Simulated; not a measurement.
**BNH (quartet): correlated methods under varied settings at distance N2–H3 = 0.832 Å**

Aim: run BNH (quartet) at one geometry under a spread of methods and options, and see what each costs and gives.

Program: an electronic-structure code, Gaussian basis. Level of theory: the settings change from run to run. These are calculated values, not measurements.

20 further runs of the same task are left out: 1 for a mislabelled method, 1 for a known fault of the program, 12 that didn't finish, 6 set aside as unsound or not needed.

## 1. The geometry

The geometry derives from a PBE0/def2-TZVP stationary point (not a proven minimum). One bond is set to the value named and the two fragments are kept rigid.

3 atoms, charge 0, spin multiplicity 4.

Atoms are counted from 1 here; the program's logs count them from 0.

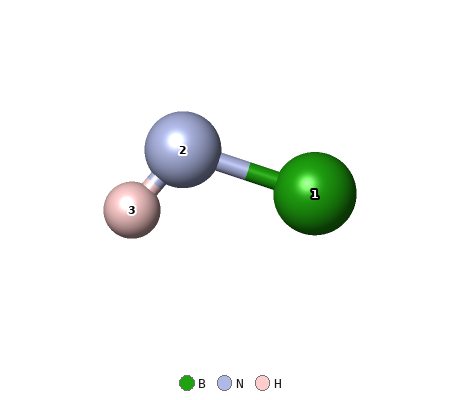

The structure; boron green, nitrogen light blue, hydrogen pink; atoms are numbered from 1 in the order of the file.

## 2. MRCISD+Q(7,5)/STO-3G

Contents of in.yaml:

```yaml
crystal:
  periodic: [false, false, false]
  atoms:
    - {symbol: B, position_ang: [0.000000, 0.086478, 0.859974]}
    - {symbol: N, position_ang: [0.000000, -0.110891, -0.591728]}
    - {symbol: H, position_ang: [0.000000, 0.613440, -1.001078]}
basis:
  gaussian: {orbitals: STO-3G, point_charges: [{charge: -0.50, position_ang: [3.396, -0.847, -0.116]}]}
magnetization: {spin_polarized: false, initial_magnetization: 3}
hamiltonian: {pseudopotentials: {relativity: none}}
correlation: {method: fic_mrcisd_q, electrons: valence, active_space: {window: {electrons: 7, orbitals: 5}, states: [{multiplicity: 4, weights: [1, 0.5]}], root: 0}}
scf: {lower_state_search: off}
```

The run is started by

```console
> dft run in.yaml --threads 1 --pin off --events-out ev --progress --plain --max-ram 2393MiB
```

Log:

```text
Functional definition: HF
  name "HF"
  cite "Fock, Z. Phys. 61, 126 (1930) doi:10.1007/BF01340294"
  parent pbe
  exchange = exact_x
  correlation = 0
these checks for a lower state are left out or cut short: stability, starts, cluster_reference, orbital_swaps, neighbouring_geometries, increment
168 factors; integrals over basis functions are off by at most 2.2e-8 eV
mean field evaluation 1: about -2131.9569 eV, gradient 8.0e0 eV
mean field evaluation 2: about -2132.0037 eV, gradient 8.0e0 eV
mean field evaluation 4: about -2133.3960 eV, gradient 2.5e0 eV
mean field evaluation 8: about -2133.5146 eV, gradient 3.1e-2 eV
mean field -2133.51415681 eV, -78.4051991149 hartree, gradient 1.9e-6 eV, S^2 3.750000; 0 other end points of the search recorded, 0 dependent functions left out
reference -2133.51415681 eV, -78.4051991149 hartree; 8, 5 occupied and 3, 6 virtual orbitals, 168 factors
state -2133.51356834 eV, -78.4051774890 hartree
state -2132.67163836 eV, -78.3742371328 hartree
contracted CI cycle   1: correlation 0.00000000 eV, 0.0000000000 hartree, residual 8.35e0 eV
contracted CI cycle   2: correlation -1.26038765 eV, -0.0463183918 hartree, residual 1.85e0 eV
contracted CI cycle   3: correlation -1.34903615 eV, -0.0495761642 hartree, residual 5.64e-1 eV
contracted CI cycle   4: correlation -1.35795087 eV, -0.0499037742 hartree, residual 2.56e-1 eV
contracted CI cycle   5: correlation -1.35959078 eV, -0.0499640398 hartree, residual 1.28e-1 eV
contracted CI cycle   6: correlation -1.36003167 eV, -0.0499802419 hartree, residual 5.97e-2 eV
contracted CI cycle   7: correlation -1.36020308 eV, -0.0499865412 hartree, residual 4.22e-2 eV
contracted CI cycle   8: correlation -1.36025569 eV, -0.0499884746 hartree, residual 1.85e-2 eV
contracted CI cycle   9: correlation -1.36026558 eV, -0.0499888379 hartree, residual 7.64e-3 eV
contracted CI cycle  10: correlation -1.36026872 eV, -0.0499889534 hartree, residual 6.59e-3 eV
contracted CI cycle  11: correlation -1.36027143 eV, -0.0499890529 hartree, residual 6.23e-3 eV
contracted CI cycle  12: correlation -1.36027270 eV, -0.0499890997 hartree, residual 3.34e-3 eV
contracted CI cycle  13: correlation -1.36027299 eV, -0.0499891104 hartree, residual 1.33e-3 eV
state -2133.51356834 eV, -78.4051774890 hartree; corrected -2134.92420440 eV, -78.4570174080 hartree
contracted CI cycle   1: correlation 0.00000000 eV, 0.0000000000 hartree, residual 8.50e0 eV
contracted CI cycle   2: correlation -1.35572374 eV, -0.0498219286 hartree, residual 2.09e0 eV
contracted CI cycle   3: correlation -1.54151608 eV, -0.0566496712 hartree, residual 1.07e0 eV
contracted CI cycle   4: correlation -1.59130485 eV, -0.0584793746 hartree, residual 6.76e-1 eV
contracted CI cycle   5: correlation -1.62071380 eV, -0.0595601337 hartree, residual 7.05e-1 eV
contracted CI cycle   6: correlation -1.65255279 eV, -0.0607301948 hartree, residual 6.89e-1 eV
contracted CI cycle   7: correlation -1.66841089 eV, -0.0613129692 hartree, residual 2.53e-1 eV
contracted CI cycle   8: correlation -1.67023325 eV, -0.0613799397 hartree, residual 8.44e-2 eV
contracted CI cycle   9: correlation -1.67046952 eV, -0.0613886227 hartree, residual 3.23e-2 eV
contracted CI cycle  10: correlation -1.67049679 eV, -0.0613896246 hartree, residual 1.15e-2 eV
contracted CI cycle  11: correlation -1.67050059 eV, -0.0613897644 hartree, residual 4.93e-3 eV
contracted CI cycle  12: correlation -1.67050154 eV, -0.0613897995 hartree, residual 3.10e-3 eV
contracted CI cycle  13: correlation -1.67050203 eV, -0.0613898173 hartree, residual 2.47e-3 eV
contracted CI cycle  14: correlation -1.67050224 eV, -0.0613898250 hartree, residual 1.25e-3 eV
contracted CI cycle  15: correlation -1.67050228 eV, -0.0613898266 hartree, residual 4.91e-4 eV
contracted CI cycle  16: correlation -1.67050229 eV, -0.0613898269 hartree, residual 2.79e-4 eV
contracted CI cycle  17: correlation -1.67050230 eV, -0.0613898271 hartree, residual 2.70e-4 eV
contracted CI cycle  18: correlation -1.67050230 eV, -0.0613898272 hartree, residual 1.52e-4 eV
contracted CI cycle  19: correlation -1.67050230 eV, -0.0613898272 hartree, residual 4.80e-5 eV
contracted CI cycle  20: correlation -1.67050230 eV, -0.0613898272 hartree, residual 1.30e-5 eV
state -2132.67163836 eV, -78.3742371328 hartree; corrected -2134.74223208 eV, -78.4503300486 hartree
Total energy: -2134.92420440 eV, -78.4570174080 hartree
Checks for a lower state left out: stability, starts, cluster_reference, orbital_swaps, neighbouring_geometries, increment
```

It took 0.3 s on 1 thread of Arm Neoverse V1, shared host.

From the report: 10 determinants; active occupations (of the averaged states) 2.00, 1.67, 1.33, 1.00, 1.00.

## 3. MP2 on ROHF/6-31G

Contents of in.yaml:

```yaml
crystal:
  periodic: [false, false, false]
  atoms:
    - {symbol: B, position_ang: [0.000000, 0.086478, 0.859974]}
    - {symbol: N, position_ang: [0.000000, -0.110891, -0.591728]}
    - {symbol: H, position_ang: [0.000000, 0.613440, -1.001078]}
basis:
  gaussian: {orbitals: 6-31G}
magnetization: {spin_polarized: false, initial_magnetization: 3}
correlation: {method: mp2, electrons: all}
```

The command is unchanged.

Log (excerpt; [...] marks lines left out):

```text
Functional definition: HF
  name "HF"
  cite "Fock, Z. Phys. 61, 126 (1930) doi:10.1007/BF01340294"
  parent pbe
[...]
290 factors; integrals over basis functions are off by at most 2.5e-4 eV
[...]
mean field -2161.99930064 eV, -79.4520088429 hartree, gradient 1.2e-7 eV, S^2 3.750000; 14 other end points of the search recorded, 0 dependent functions left out
[...]
reference -2161.99930064 eV, -79.4520088429 hartree; 8, 5 occupied and 12, 15 virtual orbitals, 290 factors
second order -2.64159361 eV of doubles, -0.03173020 eV of singles
Total energy: -2164.67262445 eV, -79.5502516808 hartree
```

Wall time 0.45 s (1 thread of Arm Neoverse V1, shared host).

## 4. HF/6-31G*

Edit in.yaml of step 3 so:

```diff
@@ -7,4 +7,5 @@
 basis:
-  gaussian: {orbitals: 6-31G}
-magnetization: {spin_polarized: false, initial_magnetization: 3}
-correlation: {method: mp2, electrons: all}
+  gaussian: {orbitals: "6-31G*"}
+magnetization: {spin_polarized: true, initial_magnetization: 3}
+hamiltonian: {xc: hf}
+output: {orbitals: {seedname: orbitals}}
```

Launched as before.

Log:

```text
Functional definition: HF
  name "HF"
  cite "Fock, Z. Phys. 61, 126 (1930) doi:10.1007/BF01340294"
  parent pbe
  exchange = exact_x
  correlation = 0
310 factors; integrals over basis functions are off by at most 1.3e-3 eV
mean field evaluation 1: about -2161.2637 eV, gradient 1.2e1 eV
mean field evaluation 2: about -2161.2647 eV, gradient 1.2e1 eV
mean field evaluation 4: about -2162.7731 eV, gradient 2.6e0 eV
mean field evaluation 8: about -2162.9426 eV, gradient 2.2e-1 eV
mean field evaluation 16: about -2162.7868 eV, gradient 2.7e0 eV
mean field evaluation 32: about -2162.9431 eV, gradient 6.8e-2 eV
mean field evaluation 64: about -2162.9228 eV, gradient 4.7e-1 eV
mean field evaluation 96: about -2162.7017 eV, gradient 3.1e-1 eV
mean field evaluation 128: about -2162.2008 eV, gradient 9.0e-1 eV
mean field -2162.94376320 eV, -79.4867172016 hartree, gradient 6.4e-6 eV, S^2 3.755287; 5 other end points of the search recorded, 0 dependent functions left out
reference -2162.94376320 eV, -79.4867172016 hartree; 8, 5 occupied and 24, 27 virtual orbitals, 310 factors
Total energy: -2162.94376320 eV, -79.4867172016 hartree
```

Run time: 0.33 s. Hardware: 1 thread of Arm Neoverse V1, shared host.

From the report: ⟨S²⟩ of the determinant 3.755 (pure quartet: 3.75).

## 5. CASSCF(5,4)/6-31G

Contents of in.yaml:

```yaml
crystal:
  periodic: [false, false, false]
  atoms:
    - {symbol: B, position_ang: [0.000000, 0.086478, 0.859974]}
    - {symbol: N, position_ang: [0.000000, -0.110891, -0.591728]}
    - {symbol: H, position_ang: [0.000000, 0.613440, -1.001078]}
basis:
  gaussian: {orbitals: 6-31G}
magnetization: {spin_polarized: false, initial_magnetization: 3}
correlation: {active_space: {window: {electrons: 5, orbitals: 4}}}
```

The command is unchanged.

Log:

```text
Functional definition: HF
  name "HF"
  cite "Fock, Z. Phys. 61, 126 (1930) doi:10.1007/BF01340294"
  parent pbe
  exchange = exact_x
  correlation = 0
290 factors; integrals over basis functions are off by at most 2.5e-4 eV
mean field evaluation 1: about -2160.5716 eV, gradient 1.3e1 eV
mean field evaluation 2: about -2160.5734 eV, gradient 1.3e1 eV
mean field evaluation 4: about -2161.9669 eV, gradient 1.8e0 eV
mean field evaluation 8: about -2161.9990 eV, gradient 1.3e-3 eV
mean field evaluation 16: about -2161.9992 eV, gradient 7.0e-2 eV
mean field evaluation 32: about -2161.9990 eV, gradient 1.0e-3 eV
mean field evaluation 64: about -2161.9555 eV, gradient 5.3e-1 eV
mean field evaluation 96: about -2161.6752 eV, gradient 3.2e0 eV
mean field -2161.99930064 eV, -79.4520088429 hartree, gradient 4.0e-6 eV, S^2 3.750000; 14 other end points of the search recorded, 0 dependent functions left out
reference -2161.99930064 eV, -79.4520088429 hartree; 8, 5 occupied and 12, 15 virtual orbitals, 290 factors
state -2161.99930064 eV, -79.4520088429 hartree
Total energy: -2161.99930064 eV, -79.4520088429 hartree
```

Wall time 0.63 s (1 thread of Arm Neoverse V1, shared host).

From the report: 4 determinants; active occupations 2.00, 1.00, 1.00, 1.00. With so small a space the active step adds no correlation: the energy is the mean field's.

(Continued in part 2 of 2.)
